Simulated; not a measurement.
# Atoms in LaH₃O₃

LaH₃O₃ (space group P6₃/m, No. 176); a = 6.494 Å and c = 3.790 Å. The picture shows the structure after relaxing cell and atoms with PBEsol.

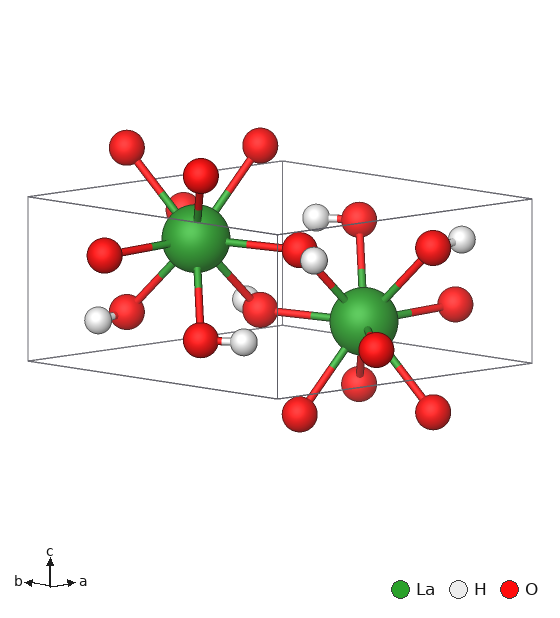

The frame is the conventional cell. Atoms beyond the cell are drawn where they complete the neighbours of those inside.

**By how many O atoms is La surrounded, and in which shape?** Nine O, at the corners of a distorted tricapped trigonal prism, 2.53–2.56 Å away.

**How many O atoms surround each H, and how far away?** One O, 0.98 Å away.

Run time: 48 s on 4 threads of Arm Neoverse V2, shared host (cell relaxation, PBEsol, LaH3O3, 14 atoms, k-mesh 5×7×5, cutoff 420 eV).
